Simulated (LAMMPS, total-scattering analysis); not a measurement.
## Heating zinc-blende solid solution (Cd0.62,Hg0.38)Se: displacement factors, expansion and melting

The crystal is built from its structure type, relaxed with the potential and heated at zero pressure by classical molecular dynamics (LAMMPS) with the Stillinger-Weber II-VI potential (Zhou et al., Phys. Rev. B 88, 085309 (2013)); 512 atoms (Cd 31.2, Hg 18.8, Se 50.0 atom %). Uiso is the variance of an atom's position about its mean, per direction. The dynamics are classical, so there is no zero-point motion. Distances and their variances come from the pair functions; G(r) = 4πrρ₀[g(r) − 1], where it appears, has X-ray or neutron weights and the resolution of a Lorch transform up to 20 Å⁻¹. All values are simulated. The potential was fitted to tetrahedral crystals; it favours four neighbours in the liquid and keeps the solid to temperatures at which the real compounds have long melted or sublimed.

A short relaxation of cell and atoms comes first; the barostat, one for each edge, then takes the cell to the potential's own size.

cell.lmp:

```
zinc-blende solid solution (Cd0.62,Hg0.38)Se

512 atoms
3 atom types

0 24.32000 xlo xhi
0 24.32000 ylo yhi
0 24.32000 zlo zhi

Masses

1 112.4140  # Cd
2 200.5920  # Hg
3 78.9710  # Se

Atoms # atomic

1 1 0.00000 0.00000 0.00000
2 1 0.00000 3.04000 3.04000
3 1 3.04000 0.00000 3.04000
4 1 3.04000 3.04000 0.00000
5 1 0.00000 0.00000 6.08000
6 1 0.00000 3.04000 9.12000
7 1 3.04000 3.04000 6.08000
8 1 0.00000 0.00000 12.16000
9 1 0.00000 3.04000 15.20000
10 1 3.04000 0.00000 15.20000
11 1 3.04000 3.04000 12.16000
12 1 0.00000 0.00000 18.24000
13 1 3.04000 0.00000 21.28000
14 1 3.04000 3.04000 18.24000
15 1 0.00000 6.08000 0.00000
16 1 0.00000 9.12000 3.04000
17 1 3.04000 6.08000 3.04000
18 1 0.00000 6.08000 6.08000
19 1 0.00000 9.12000 9.12000
20 1 3.04000 9.12000 6.08000
21 1 0.00000 6.08000 12.16000
22 1 3.04000 6.08000 15.20000
23 1 3.04000 9.12000 12.16000
24 1 0.00000 9.12000 21.28000
25 1 3.04000 6.08000 21.28000
26 1 3.04000 9.12000 18.24000
27 1 3.04000 15.20000 0.00000
28 1 0.00000 15.20000 9.12000
29 1 3.04000 15.20000 6.08000
30 1 0.00000 15.20000 15.20000
31 1 3.04000 12.16000 15.20000
32 1 3.04000 15.20000 12.16000
33 1 0.00000 12.16000 18.24000
34 1 0.00000 15.20000 21.28000
35 1 0.00000 18.24000 0.00000
36 1 0.00000 21.28000 3.04000
37 1 3.04000 18.24000 3.04000
38 1 0.00000 18.24000 6.08000
39 1 0.00000 21.28000 9.12000
40 1 3.04000 21.28000 6.08000
41 1 0.00000 21.28000 15.20000
42 1 3.04000 18.24000 15.20000
43 1 3.04000 21.28000 12.16000
[... further atoms left out ...]
```

The input, in.lmp:

```
# heating of zinc-blende solid solution (Cd0.62,Hg0.38)Se
units metal
atom_style atomic
boundary p p p
read_data cell.lmp
replicate 1 1 1
pair_style sw
pair_coeff * * CdTeZnSeHgS0.sw Cd Hg Se
neigh_modify delay 0 every 1 check yes
thermo_style custom step time temp pe press density lx ly lz
thermo_modify norm yes
timestep 0.002
thermo 100
fix br all box/relax aniso 0.0
minimize 1e-8 1e-6 500 5000
unfix br
reset_timestep 0
velocity all create 200 2255 mom yes dist gaussian
thermo 750
fix md all npt temp 100 100 0.2 aniso 0 0 2
run 1500 post no
unfix md
print "== production at 100 K"
dump d all custom 100 s0.traj id type xu yu zu
dump_modify d sort id format float %.3f
thermo 62
fix md all npt temp 100 100 0.2 aniso 0 0 2
run 2500 post no
unfix md
undump d
[... 4 more blocks of the same form, at 300 K, 520 K, 750 K and 1200 K ...]
thermo 500
fix md all npt temp 1200 2060 0.2 aniso 0 0 2
run 1000 post no
unfix md
thermo 750
fix md all npt temp 2060 2060 0.2 aniso 0 0 2
run 1500 post no
unfix md
print "== production at 2060 K"
dump d all custom 100 s5.traj id type xu yu zu
dump_modify d sort id format float %.3f
thermo 62
fix md all npt temp 2060 2060 0.2 aniso 0 0 2
run 2500 post no
unfix md
undump d
```

```console
$ lmp -in in.lmp -log none -nocite
```

```text
[a thinned log: between the lines shown up to 5 are left out unmarked, longer gaps are marked]
LAMMPS (22 Jul 2025 - Update 4)
Reading data file ...
  orthogonal box = (0 0 0) to (24.32 24.32 24.32)
  512 atoms
  orthogonal box = (0 0 0) to (24.32 24.32 24.32)
  512 atoms
WARNING: Energy due to 3 extra global DOFs will be included in minimizer energies
   Step          Time           Temp          PotEng         Press         Density           Lx             Ly             Lz
         0   0              0             -2.2279846     -4474.1945      6.6331728      24.32          24.32          24.32
       100   0.2            0             -2.2284863     -33.676562      6.6898026      24.251402      24.249289      24.252854
       168   0.336          0             -2.2285326      6.6983727      6.6901824      24.250414      24.251312      24.250442
Loop time of 0.194078 s on 1 MPI rank(s) for 168 steps with 512 atoms
Minimization stats:
  Stopping criterion = energy tolerance
  Energy initial, next-to-last, final =
[... 8 lines left out ...]
== production at 100 K (one thermo line in eight is kept)
      2976   5.952          95.454938     -2.215309       225.10413      6.6790919      24.264008      24.2743        24.25411
[... 14 lines left out ...]
== production at 300 K (one thermo line in eight is kept)
[... 19 lines left out ...]
== production at 520 K (one thermo line in eight is kept)
[... 6 lines left out ...]
     13950   27.9           564.70302     -2.1643939     -129.55827      6.6197344      24.316685      24.293511      24.399267
[... 11 lines left out ...]
== production at 750 K (one thermo line in eight is kept)
     16500   33             745.81477     -2.1222827     -1928.9185      6.5693848      24.458519      24.225533      24.512286
[... 13 lines left out ...]
     20250   40.5           1235.8303     -2.0576833      203.1523       6.5326955      24.476333      24.38638       24.469546
== production at 1200 K (one thermo line in eight is kept)
[... 9 lines left out ...]
     24000   48             1126.4437     -2.0635714      3683.3849      6.5884033      24.357676      24.30668       24.460782
[... 7 lines left out ...]
     26500   53             2077.0571     -1.898493      -7298.9503      6.2909836      24.624332      24.563144      25.075238
Loop time of 0.756251 s on 1 MPI rank(s) for 1500 steps with 512 atoms
== production at 2060 K (one thermo line in eight is kept)
   Step          Time           Temp          PotEng         Press         Density           Lx             Ly             Lz
     26500   53             2077.0571     -1.898493      -7298.9503      6.2909836      24.624332      24.563144      25.075238
     26970   53.94          2075.4086     -1.8823193     -3435.5641      6.2908638      24.931497      24.794273      24.535901
     27466   54.932         1946.2059     -1.8492997      4333.8874      6.3709897      24.778142      24.592908      24.576865
     27962   55.924         2033.3201     -1.8691821      1933.2187      6.3365115      24.334998      24.736661      25.01436
     28458   56.916         2057.4475     -1.8450359     -308.59007      6.2864052      24.998813      24.884342      24.398555
     28954   57.908         1934.829      -1.8560848      1337.476       6.3368358      24.880404      24.664217      24.536624
Loop time of 1.26856 s on 1 MPI rank(s) for 2500 steps with 512 atoms
```

Time and hardware: 16 s on 1 thread of Intel(R) Xeon(R) 6975P-C (Granite Rapids), on a shared host, peak memory 0.11 GiB.

```csv
T (K),state,cell edges (Å),Uiso Cd (Å²),Uiso Hg (Å²),Uiso Se (Å²),Cd–Se mean (Å),its variance (Å²),density (g/cm³)
100,crystalline,6.067,0.0023,0.0029,0.0025,2.624,0.0012,6.676
300,crystalline,6.075,0.0072,0.0087,0.0076,2.630,0.0036,6.650
520,crystalline,6.084,0.0127,0.0158,0.0139,2.638,0.0064,6.621
750,crystalline,6.093,0.0190,0.0238,0.0210,2.644,0.0093,6.591
1200,crystalline,6.110,0.0341,0.0444,0.0384,2.661,0.0159,6.535
2060,crystalline,6.176,0.0822,0.1609,0.1208,2.709,0.0324,6.330
```

In the harmonic range U = 3ħ²T/(M k θ²), a line through the origin. The rows at 100 and 300 K give, as effective values by element: Cd 2.40×10⁻⁵ Å²/K, θ = 232 K; Hg 2.91×10⁻⁵ Å²/K, θ = 158 K; Se 2.52×10⁻⁵ Å²/K, θ = 271 K. At 300 K the first Cd–Se peak has variance 0.0036 Å², against 0.0148 Å² for independent atoms: neighbours move together (and where motion is anisotropic, less along the bond than Uiso suggests), which is what the δ₁ term models in PDF fits at high temperature. In a solid solution the peak also holds static size disorder, which Uiso about each atom's own mean leaves out. The mean volume expansion between 100 and 2060 K is 28×10⁻⁶ K⁻¹. At 2060 K, B = 8π²U = 12.70 Å² for Hg, which damps this element's own term in Bragg intensity at Q = 6 Å⁻¹ to 0 %, and √(3U) is 0.26 of its nearest peak distance (Hg–Se, 2.65 Å). It is still a crystal at the highest temperature; were that near melting it would prove little, since a surface-free periodic cell held so briefly superheats.

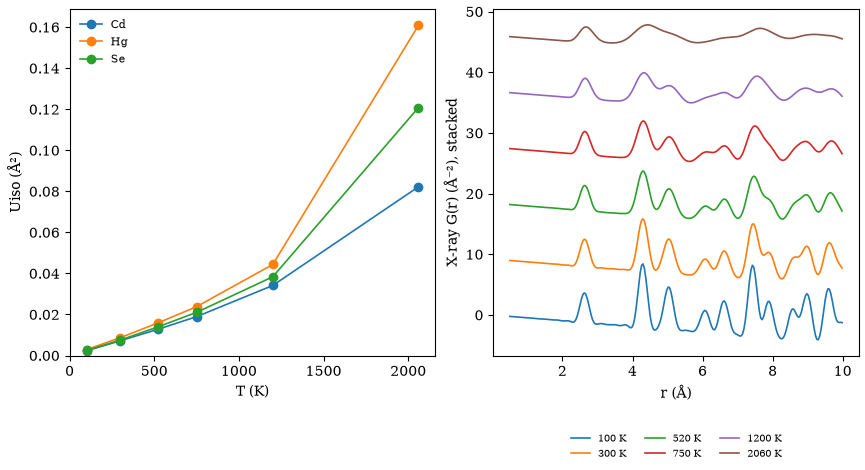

[Logs are printed without paths, hosts, clocks, repeated set-up lines and the standing remarks that a program may print on its own settings, such as how far it seeks lower states.]
